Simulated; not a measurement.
**Geometry relaxation of C (part 1 of 5)**

C (18 atoms in the cell), computed with DFT PBE, scalar-relativistic, plane waves, PAW, spin-polarised.

The structure derives from an entry of the Crystallography Open Database. It belongs to a series of runs on one base structure; here: wire along [0 0 1], 18 atoms a period. Figures and captions count atoms from 1; the log counts them from 0 in places.

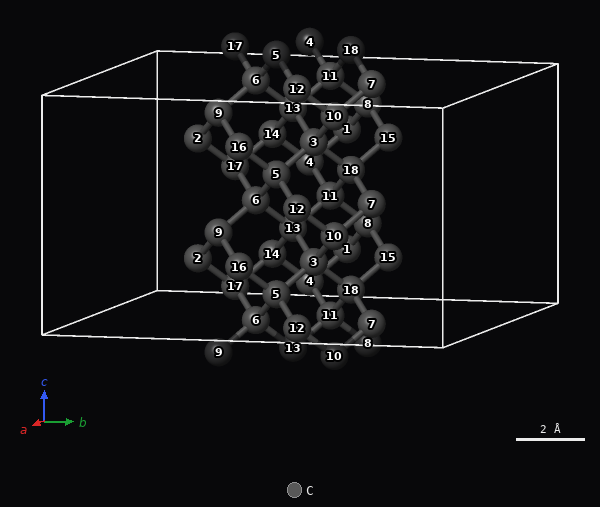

The input geometry (ball-and-stick view of the 2 repeat of the cell, with the vacuum cut short, seen slightly off an axis; neighbours outside the cell are drawn fainter; atoms are numbered from 1 in the order of the input). An atom can appear more than once, as a periodic image.

The input:
```yaml
crystal:
  lattice:
    - [14.4, 0.0, 0.0]
    - [0.0, 14.7, 0.0]
    - [0.0, 0.0, 3.5714737265]
  atoms:
    - { symbol: C, position: [0.3139857434, 0.5607393491, 0.5], spin: 0.3 }
    - { symbol: C, position: [0.5620047522, 0.3177819527, 0.5], spin: 0.3 }
    - { symbol: C, position: [0.5620047522, 0.5607393491, 0.5], spin: 0.3 }
    - { symbol: C, position: [0.3759904956, 0.5, 0.25], spin: 0.3 }
    - { symbol: C, position: [0.6240095044, 0.5, 0.25], spin: 0.3 }
    - { symbol: C, position: [0.5620047522, 0.4392606509, 0.0], spin: 0.3 }
    - { symbol: C, position: [0.5620047522, 0.6822180473, 0.0], spin: 0.3 }
    - { symbol: C, position: [0.3759904956, 0.6214786982, 0.75], spin: 0.3 }
    - { symbol: C, position: [0.6240095044, 0.3785213018, 0.75], spin: 0.3 }
    - { symbol: C, position: [0.6240095044, 0.6214786982, 0.75], spin: 0.3 }
    - { symbol: C, position: [0.4379952478, 0.5607393491, 0.0], spin: 0.3 }
    - { symbol: C, position: [0.6860142566, 0.5607393491, 0.0], spin: 0.3 }
    - { symbol: C, position: [0.5, 0.5, 0.75], spin: 0.3 }
    - { symbol: C, position: [0.4379952478, 0.4392606509, 0.5], spin: 0.3 }
    - { symbol: C, position: [0.4379952478, 0.6822180473, 0.5], spin: 0.3 }
    - { symbol: C, position: [0.6860142566, 0.4392606509, 0.5], spin: 0.3 }
    - { symbol: C, position: [0.5, 0.3785213018, 0.25], spin: 0.3 }
    - { symbol: C, position: [0.5, 0.6214786982, 0.25], spin: 0.3 }
basis:
  ecutwfc: 420
kpoints:
  mp_grid: { grid: [1, 1, 9] }
hamiltonian:
  xc: pbe
scf:
  occupations: { method: gaussian, width: 0.05 }
  lower_state_search: "off"
output:
  forces: true
  stress: true
  eigenvalues: true
  populations: true
  write_density: true
  write_potential: true
  elf: true
  volumetric_format: npy
magnetization:
  spin_polarized: true
relax:
  adjacent_minimum: "off"
  f_tol: 0.02
  max_steps: 45
  cell: { fix: [a, b, alpha, beta, gamma], stress_tol: 0.03 }
```

Machine: 4 threads of AMD EPYC (Zen 5), 64 GiB of memory available, shared host.

Command:
```bash
dft run input.yaml --threads 4 --pin off --max-ram 11264MiB --backend cpu --events-out ev --progress --plain --runs-dir out
```

Log:
```
Engine: dft, x86_64-unknown-linux-gnu
Pseudopotentials: kind: paw
Pseudopotential: C, paw, valence charge 4, recommended cutoff 420 eV (normal), C.paw
Functional definition: PBE
  parameter kappa = 0.804
  parameter beta = 0.06672455060314922
  exchange = pbe_x(kappa = kappa, mu = beta*pi^2/3)
  correlation = pbe_c(beta = beta)
Crystal: 18 atoms, lattice volume = 756.010 Å³
Basis set: ecut = 420 eV, 14691 PW (Γ), exchange–correlation on 200×200×48 points (8 copies of the dense FFT grid, shifted against one another)
Bands: 57, of which v1, the nominal top of the filled ones, is band 36 counted from 1 (35 counted from 0)
Symmetry: 1 space group operations
Space group: P1 (ITA 1), of the structure as read, at distance tolerance 9.1e-5 Å
Magnetic group: BNS 1.1 (UNI 1), of the structure as read, at distance tolerance 9.1e-5 Å
k-points: 5 of 9 (time reversal used)
Non-local potential: C, projectors of the file, l = 0: 2, l = 1: 2, l = 2: 1
PAW form: soft (Blöchl's): semilocal exchange-correlation on the pseudo side does not see the compensation charge
PAW one-centre angular grid: C, 110 points (default); XC on 64 Gauss nodes
Initial density: superposition of atomic densities (neutral atoms: chi_scale 0, normalization atom)
Starting moments: Σ|m| = 5.4 μB on 18 of 18 sites
Initial wavefunctions: pseudopotential atomic-orbital guess
Functional: x = pbe(κ = 0.804, μ = 0.2195149727645171), c = pbe(β = 0.06672455060314922)
SCF iter   1: F=—  HF=-4486.902941 eV  |F-HF|=—  |Δ(HF+E_count)|=         —  Δρ=2.76e-2 (↑2.16e-2 ↓2.76e-2)  dr2=1.65e1  dr2_m=5.02e-1  M=1.337 μB ∫|m|=1.343 μB  β_m=0.30  ethr=3.10e-3  ⟨swp⟩=9.3  Hψ=3394  notcnv=0  defer=51
preconditioner: auto → Resta (q_TF=auto, 1.844 Å⁻¹)  ε∞=1.8  [insulator: Δε(μ)=0.121 eV  Ē_g=13.207 eV  σ=0.050 eV  W_gap=0.91  n_scr=70 (ndim 8)  ℏωp=11.5 eV  f_vac=0.712  D(μ)=1.35/eV (n_scr^D=4)  ε∞_Penn≈1.8  vacuum switching on, ρ_ref=1.3e-2 e/Å³]
spin=Collinear: Resta preconditioning applied to the charge; magnetization (m = ρ↑ − ρ↓) channel mixes plain (no charge-response kernel on spin).
SCF iter   2: F=—  HF=-4486.636772 eV  |F-HF|=—  |Δ(HF+E_count)|=   2.66e-1  Δρ=2.56e-2 (↑2.25e-2 ↓2.56e-2)  dr2=5.95e1  dr2_m=2.94e-1  M=0.981 μB ∫|m|=0.989 μB  β_m=0.30  ethr=3.10e-3  ⟨swp⟩=3.4  Hψ=1104  notcnv=0  defer=120
SCF iter   3: F=—  HF=-4489.384915 eV  |F-HF|=—  |Δ(HF+E_count)|=    2.75e0  Δρ=2.58e-2 (↑2.51e-2 ↓2.58e-2)  dr2=9.65e1  dr2_m=1.63e-1  M=0.799 μB ∫|m|=0.810 μB  β_m=0.30  ethr=3.10e-3  ⟨swp⟩=3.0  Hψ=1087  notcnv=0  defer=120
SCF iter   4: F=—  HF=-4484.749539 eV  |F-HF|=—  |Δ(HF+E_count)|=    4.64e0  Δρ=1.41e-2 (↑1.33e-2 ↓1.41e-2)  dr2=9.80e0  dr2_m=6.70e-2  M=1.166 μB ∫|m|=1.170 μB  β_m=0.30  ethr=3.10e-3  ⟨swp⟩=2.8  Hψ=1032  notcnv=0  defer=120
SCF iter   5: F=—  HF=-4483.735570 eV  |F-HF|=—  |Δ(HF+E_count)|=    1.01e0  Δρ=6.41e-3 (↑6.41e-3 ↓6.25e-3)  dr2=2.25e0  dr2_m=4.36e-2  M=0.914 μB ∫|m|=0.927 μB  β_m=0.30  ethr=3.10e-3  ⟨swp⟩=2.6  Hψ=961  notcnv=0  defer=120
SCF iter   6: F=—  HF=-4483.613949 eV  |F-HF|=—  |Δ(HF+E_count)|=   1.22e-1  Δρ=3.74e-3 (↑3.35e-3 ↓3.74e-3)  dr2=5.03e-1  dr2_m=2.51e-2  M=0.891 μB ∫|m|=0.910 μB  β_m=0.30  ethr=3.10e-3  ⟨swp⟩=1.0  Hψ=492  notcnv=0  defer=120
SCF iter   7: F=—  HF=-4483.695498 eV  |F-HF|=—  |Δ(HF+E_count)|=   8.15e-2  Δρ=4.46e-3 (↑3.60e-3 ↓4.46e-3)  dr2=2.43e0  dr2_m=1.78e-2  M=0.856 μB ∫|m|=0.879 μB  β_m=0.30  ethr=6.98e-4  ⟨swp⟩=2.2  Hψ=736  notcnv=0  defer=120
SCF iter   8: F=—  HF=-4483.620907 eV  |F-HF|=—  |Δ(HF+E_count)|=   7.46e-2  Δρ=2.41e-3 (↑2.41e-3 ↓2.41e-3)  dr2=5.27e-1  dr2_m=9.88e-3  M=0.829 μB ∫|m|=0.859 μB  β_m=0.30  ethr=6.98e-4  ⟨swp⟩=2.0  Hψ=516  notcnv=0  defer=120
SCF iter   9: F=—  HF=-4483.604983 eV  |F-HF|=—  |Δ(HF+E_count)|=   1.59e-2  Δρ=1.76e-3 (↑1.35e-3 ↓1.76e-3)  dr2=7.63e-2  dr2_m=6.37e-3  M=0.825 μB ∫|m|=0.871 μB  β_m=0.30  ethr=6.98e-4  ⟨swp⟩=1.0  Hψ=450  notcnv=0  defer=120
Mixer restart at iter 9: flushing history
spin-set hold released at iteration 9 (site moments contracting): the magnetisation degrees of freedom join the quasi-Newton model from the next iteration; the mixer history was flushed
SCF iter  10: F=—  HF=-4483.625291 eV  |F-HF|=—  |Δ(HF+E_count)|=   2.03e-2  Δρ=2.19e-3 (↑2.19e-3 ↓1.85e-3)  dr2=5.03e-1  dr2_m=4.44e-3  M=0.827 μB ∫|m|=0.881 μB  β_m=0.13  ethr=1.06e-4  ⟨swp⟩=2.3  Hψ=741  notcnv=0  defer=120  recentre
SCF iter  11: F=—  HF=-4483.604138 eV  |F-HF|=—  |Δ(HF+E_count)|=   2.12e-2  Δρ=1.39e-3 (↑1.18e-3 ↓1.39e-3)  dr2=6.81e-2  dr2_m=5.25e-3  M=0.816 μB ∫|m|=0.871 μB  β_m=0.14  ethr=1.06e-4  ⟨swp⟩=2.1  Hψ=667  notcnv=0  defer=120
SCF iter  12: F=—  HF=-4483.603493 eV  |F-HF|=—  |Δ(HF+E_count)|=   6.45e-4  Δρ=9.86e-4 (↑9.10e-4 ↓9.86e-4)  dr2=8.98e-3  dr2_m=4.12e-3  M=0.818 μB ∫|m|=0.888 μB  β_m=0.09  ethr=9.46e-5  ⟨swp⟩=1.0  Hψ=492  notcnv=0  defer=120
SCF iter  13: F=—  HF=-4483.605367 eV  |F-HF|=—  |Δ(HF+E_count)|=   1.87e-3  Δρ=7.86e-4 (↑7.86e-4 ↓7.79e-4)  dr2=3.10e-3  dr2_m=3.32e-3  M=0.813 μB ∫|m|=0.908 μB  β_m=0.15  ethr=1.25e-5  ⟨swp⟩=1.0  Hψ=450  notcnv=0  defer=120
SCF iter  14: F=—  HF=-4483.608748 eV  |F-HF|=—  |Δ(HF+E_count)|=   3.38e-3  Δρ=6.42e-4 (↑6.42e-4 ↓6.32e-4)  dr2=2.27e-3  dr2_m=2.62e-3  M=0.805 μB ∫|m|=0.954 μB  β_m=0.24  ethr=4.30e-6  ⟨swp⟩=2.6  Hψ=766  notcnv=0  defer=120
SCF iter  15: F=—  HF=-4483.611473 eV  |F-HF|=—  |Δ(HF+E_count)|=   2.72e-3  Δρ=6.68e-4 (↑6.68e-4 ↓5.67e-4)  dr2=5.09e-3  dr2_m=2.38e-3  M=0.806 μB ∫|m|=1.008 μB  β_m=0.20  ethr=3.15e-6  ⟨swp⟩=2.8  Hψ=714  notcnv=0  defer=120
SCF iter  16: F=—  HF=-4483.614229 eV  |F-HF|=—  |Δ(HF+E_count)|=   2.76e-3  Δρ=6.15e-4 (↑5.57e-4 ↓6.15e-4)  dr2=5.45e-4  dr2_m=2.28e-3  M=0.806 μB ∫|m|=1.078 μB  β_m=0.40  ethr=3.15e-6  ⟨swp⟩=2.8  Hψ=729  notcnv=0  defer=120
SCF iter  17: F=—  HF=-4483.617780 eV  |F-HF|=—  |Δ(HF+E_count)|=   3.55e-3  Δρ=6.13e-4 (↑5.49e-4 ↓6.13e-4)  dr2=9.94e-4  dr2_m=2.21e-3  M=0.819 μB ∫|m|=1.176 μB  β_m=0.26  ethr=7.57e-7  ⟨swp⟩=2.0  Hψ=798  notcnv=0  defer=120
SCF iter  18: F=—  HF=-4483.619922 eV  |F-HF|=—  |Δ(HF+E_count)|=   2.14e-3  Δρ=5.88e-4 (↑5.48e-4 ↓5.88e-4)  dr2=4.42e-4  dr2_m=2.19e-3  M=0.826 μB ∫|m|=1.238 μB  β_m=0.73  ethr=7.57e-7  ⟨swp⟩=2.0  Hψ=738  notcnv=0  defer=120
SCF iter  19: F=—  HF=-4483.625993 eV  |F-HF|=—  |Δ(HF+E_count)|=   6.07e-3  Δρ=6.42e-4 (↑6.42e-4 ↓5.38e-4)  dr2=4.04e-3  dr2_m=2.12e-3  M=0.844 μB ∫|m|=1.407 μB  β_m=0.18  ethr=6.14e-7  ⟨swp⟩=4.0  Hψ=1116  notcnv=0  defer=120  recentre
SCF iter  20: F=—  HF=-4483.622831 eV  |F-HF|=—  |Δ(HF+E_count)|=   3.16e-3  Δρ=5.85e-4 (↑5.40e-4 ↓5.85e-4)  dr2=2.70e-4  dr2_m=2.17e-3  M=0.837 μB ∫|m|=1.325 μB  β_m=0.92  ethr=6.14e-7  ⟨swp⟩=2.5  Hψ=896  notcnv=0  defer=120
SCF iter  21: F=—  HF=-4483.634322 eV  |F-HF|=—  |Δ(HF+E_count)|=   1.15e-2  Δρ=6.87e-4 (↑6.87e-4 ↓5.61e-4)  dr2=7.38e-3  dr2_m=2.35e-3  M=0.876 μB ∫|m|=1.688 μB  β_m=0.74  ethr=3.75e-7  ⟨swp⟩=3.0  Hψ=1177  notcnv=0  defer=120  recentre
SCF iter  22: F=—  HF=-4483.631688 eV  |F-HF|=—  |Δ(HF+E_count)|=   2.63e-3  Δρ=6.01e-4 (↑6.01e-4 ↓5.65e-4)  dr2=9.77e-4  dr2_m=2.26e-3  M=0.867 μB ∫|m|=1.606 μB  β_m=0.56  ethr=3.75e-7  ⟨swp⟩=2.2  Hψ=862  notcnv=0  defer=120
SCF iter  23: F=—  HF=-4483.638959 eV  |F-HF|=—  |Δ(HF+E_count)|=   7.27e-3  Δρ=7.19e-4 (↑7.19e-4 ↓5.02e-4)  dr2=4.27e-3  dr2_m=2.38e-3  M=0.886 μB ∫|m|=1.845 μB  β_m=0.77  ethr=3.75e-7  ⟨swp⟩=3.0  Hψ=1087  notcnv=0  defer=120
SCF iter  24: F=—  HF=-4483.654535 eV  |F-HF|=—  |Δ(HF+E_count)|=   1.56e-2  Δρ=8.70e-4 (↑8.70e-4 ↓5.09e-4)  dr2=1.60e-2  dr2_m=2.38e-3  M=0.926 μB ∫|m|=2.377 μB  β_m=0.13  ethr=3.75e-7  ⟨swp⟩=3.9  Hψ=1572  notcnv=0  defer=120  recentre
SCF iter  25: F=—  HF=-4483.645613 eV  |F-HF|=—  |Δ(HF+E_count)|=   8.92e-3  Δρ=6.50e-4 (↑6.50e-4 ↓5.22e-4)  dr2=1.50e-3  dr2_m=2.28e-3  M=0.903 μB ∫|m|=2.076 μB  β_m=0.99  ethr=3.75e-7  ⟨swp⟩=3.0  Hψ=1158  notcnv=0  defer=120
SCF iter  26: F=—  HF=-4483.672779 eV  |F-HF|=—  |Δ(HF+E_count)|=   2.72e-2  Δρ=1.10e-3 (↑1.10e-3 ↓3.03e-4)  dr2=2.57e-2  dr2_m=2.35e-3  M=0.960 μB ∫|m|=3.132 μB  β_m=1.00  ethr=3.75e-7  ⟨swp⟩=4.7  Hψ=1582  notcnv=0  defer=120  recentre
SCF iter  27: F=—  HF=-4483.666193 eV  |F-HF|=—  |Δ(HF+E_count)|=   6.59e-3  Δρ=5.48e-4 (↑5.48e-4 ↓5.40e-4)  dr2=6.10e-3  dr2_m=1.62e-3  M=0.935 μB ∫|m|=2.778 μB  β_m=1.00  ethr=3.75e-7  ⟨swp⟩=3.0  Hψ=1311  notcnv=0  defer=120
SCF iter  28: F=—  HF=-4483.678516 eV  |F-HF|=—  |Δ(HF+E_count)|=   1.23e-2  Δρ=8.17e-4 (↑5.29e-4 ↓8.17e-4)  dr2=3.45e-2  dr2_m=1.26e-3  M=0.966 μB ∫|m|=3.174 μB  β_m=0.36  ethr=3.75e-7  ⟨swp⟩=4.5  Hψ=1614  notcnv=0  defer=120  recentre
SCF iter  29: F=—  HF=-4483.674240 eV  |F-HF|=—  |Δ(HF+E_count)|=   4.28e-3  Δρ=5.27e-4 (↑5.27e-4 ↓4.61e-4)  dr2=6.56e-3  dr2_m=1.12e-3  M=0.932 μB ∫|m|=3.062 μB  β_m=0.34  ethr=3.75e-7  ⟨swp⟩=3.0  Hψ=1104  notcnv=0  defer=120
SCF iter  30: F=—  HF=-4483.681729 eV  |F-HF|=—  |Δ(HF+E_count)|=   7.49e-3  Δρ=4.24e-4 (↑3.16e-4 ↓4.24e-4)  dr2=7.75e-3  dr2_m=4.94e-4  M=1.004 μB ∫|m|=3.798 μB  β_m=0.43  ethr=3.75e-7  ⟨swp⟩=4.4  Hψ=1631  notcnv=0  defer=120
SCF iter  31: F=—  HF=-4483.679385 eV  |F-HF|=—  |Δ(HF+E_count)|=   2.34e-3  Δρ=5.80e-4 (↑3.82e-4 ↓5.80e-4)  dr2=5.38e-3  dr2_m=1.08e-3  M=1.058 μB ∫|m|=4.002 μB  β_m=0.44  ethr=3.75e-7  ⟨swp⟩=3.0  Hψ=1198  notcnv=0  defer=120
SCF iter  32: F=—  HF=-4483.682084 eV  |F-HF|=—  |Δ(HF+E_count)|=   2.70e-3  Δρ=2.68e-4 (↑2.68e-4 ↓2.01e-4)  dr2=9.45e-4  dr2_m=2.67e-4  M=1.013 μB ∫|m|=3.712 μB  β_m=0.58  ethr=3.75e-7  ⟨swp⟩=3.0  Hψ=1186  notcnv=0  defer=120
SCF iter  33: F=—  HF=-4483.681806 eV  |F-HF|=—  |Δ(HF+E_count)|=   2.78e-4  Δρ=2.39e-4 (↑1.88e-4 ↓2.39e-4)  dr2=1.61e-3  dr2_m=1.92e-4  M=0.992 μB ∫|m|=3.532 μB  β_m=0.52  ethr=3.75e-7  ⟨swp⟩=3.0  Hψ=1075  notcnv=0  defer=120
SCF iter  34: F=—  HF=-4483.682641 eV  |F-HF|=—  |Δ(HF+E_count)|=   8.36e-4  Δρ=1.54e-4 (↑1.49e-4 ↓1.54e-4)  dr2=9.13e-4  dr2_m=9.21e-5  M=1.022 μB ∫|m|=3.696 μB  β_m=0.46  ethr=3.75e-7  ⟨swp⟩=3.0  Hψ=1045  notcnv=0  defer=120
SCF iter  35: F=—  HF=-4483.682720 eV  |F-HF|=—  |Δ(HF+E_count)|=   7.88e-5  Δρ=1.51e-4 (↑1.51e-4 ↓1.18e-4)  dr2=1.09e-3  dr2_m=6.55e-5  M=1.032 μB ∫|m|=3.746 μB  β_m=0.36  ethr=3.75e-7  ⟨swp⟩=2.0  Hψ=798  notcnv=0  defer=120
SCF iter  36: F=—  HF=-4483.682764 eV  |F-HF|=—  |Δ(HF+E_count)|=   4.35e-5  Δρ=1.02e-4 (↑1.02e-4 ↓8.97e-5)  dr2=3.05e-4  dr2_m=4.11e-5  M=1.037 μB ∫|m|=3.744 μB  β_m=0.31  ethr=3.75e-7  ⟨swp⟩=2.8  Hψ=751  notcnv=0  defer=120
SCF iter  37: F=—  HF=-4483.682807 eV  |F-HF|=—  |Δ(HF+E_count)|=   4.35e-5  Δρ=7.25e-5 (↑5.38e-5 ↓7.25e-5)  dr2=8.94e-5  dr2_m=2.05e-5  M=1.042 μB ∫|m|=3.744 μB  β_m=0.31  ethr=3.75e-7  ⟨swp⟩=1.9  Hψ=558  notcnv=0  defer=120
SCF iter  38: F=—  HF=-4483.682571 eV  |F-HF|=—  |Δ(HF+E_count)|=   2.36e-4  Δρ=4.01e-5 (↑3.58e-5 ↓4.01e-5)  dr2=1.23e-5  dr2_m=8.34e-6  M=1.048 μB ∫|m|=3.738 μB  β_m=0.34  ethr=1.24e-7  ⟨swp⟩=2.9  Hψ=881  notcnv=0  defer=120
SCF iter  39: F=—  HF=-4483.682586 eV  |F-HF|=—  |Δ(HF+E_count)|=   1.58e-5  Δρ=3.47e-5 (↑3.47e-5 ↓2.74e-5)  dr2=3.54e-5  dr2_m=4.19e-6  M=1.050 μB ∫|m|=3.736 μB  β_m=0.28  ethr=1.71e-8  ⟨swp⟩=2.1  Hψ=771  notcnv=0  defer=120
SCF iter  40: F=—  HF=-4483.682589 eV  |F-HF|=—  |Δ(HF+E_count)|=   3.10e-6  Δρ=2.71e-5 (↑2.71e-5 ↓2.39e-5)  dr2=4.30e-5  dr2_m=2.86e-6  M=1.053 μB ∫|m|=3.740 μB  β_m=0.22  ethr=1.71e-8  ⟨swp⟩=2.2  Hψ=731  notcnv=0  defer=120
SCF iter  41: F=—  HF=-4483.682591 eV  |F-HF|=—  |Δ(HF+E_count)|=   1.46e-6  Δρ=1.96e-5 (↑1.96e-5 ↓1.73e-5)  dr2=1.12e-6  dr2_m=2.10e-6  M=1.053 μB ∫|m|=3.731 μB  β_m=0.35  ethr=1.71e-8  ⟨swp⟩=2.0  Hψ=733  notcnv=0  defer=120
SCF iter  42: F=—  HF=-4483.682593 eV  |F-HF|=—  |Δ(HF+E_count)|=   2.47e-6  Δρ=1.48e-5 (↑1.48e-5 ↓1.40e-5)  dr2=1.36e-6  dr2_m=1.23e-6  M=1.054 μB ∫|m|=3.728 μB  β_m=0.45  ethr=1.55e-9  ⟨swp⟩=2.1  Hψ=839  notcnv=0  defer=120
SCF iter  43: F=—  HF=-4483.682595 eV  |F-HF|=—  |Δ(HF+E_count)|=   1.49e-6  Δρ=1.50e-5 (↑1.50e-5 ↓9.79e-6)  dr2=3.35e-6  dr2_m=8.60e-7  M=1.055 μB ∫|m|=3.727 μB  β_m=0.46  ethr=1.55e-9  ⟨swp⟩=2.0  Hψ=761  notcnv=0  defer=120
SCF iter  44: F=—  HF=-4483.682596 eV  |F-HF|=—  |Δ(HF+E_count)|=   1.53e-6  Δρ=1.41e-5 (↑1.41e-5 ↓1.13e-5)  dr2=1.21e-5  dr2_m=5.24e-7  M=1.054 μB ∫|m|=3.726 μB  β_m=0.34  ethr=1.55e-9  ⟨swp⟩=2.0  Hψ=755  notcnv=0  defer=120  recentre
SCF iter  45: F=—  HF=-4483.682596 eV  |F-HF|=—  |Δ(HF+E_count)|=   5.41e-8  Δρ=8.17e-6 (↑7.28e-6 ↓8.17e-6)  dr2=1.11e-6  dr2_m=3.21e-7  M=1.055 μB ∫|m|=3.727 μB  β_m=0.35  ethr=1.55e-9  ⟨swp⟩=2.2  Hψ=741  notcnv=0  defer=120
SCF iter  46: F=—  HF=-4483.682597 eV  |F-HF|=—  |Δ(HF+E_count)|=   6.40e-7  Δρ=7.64e-6 (↑7.64e-6 ↓5.97e-6)  dr2=8.21e-7  dr2_m=2.45e-7  M=1.056 μB ∫|m|=3.728 μB  β_m=0.35  ethr=1.54e-9  ⟨swp⟩=2.3  Hψ=739  notcnv=0  defer=120
SCF iter  47: F=—  HF=-4483.682598 eV  |F-HF|=—  |Δ(HF+E_count)|=   4.63e-7  Δρ=7.54e-6 (↑7.54e-6 ↓5.81e-6)  dr2=2.87e-6  dr2_m=1.79e-7  M=1.056 μB ∫|m|=3.730 μB  β_m=0.28  ethr=1.14e-9  ⟨swp⟩=2.0  Hψ=752  notcnv=0  defer=120  recentre
```

Time and hardware: the PBE cell relaxation behind this (18 atoms in its input) took 6.1 min on 4 threads of AMD EPYC 9R45 (Zen 5). The machine was shared, so the time is rough. The program was a development build.
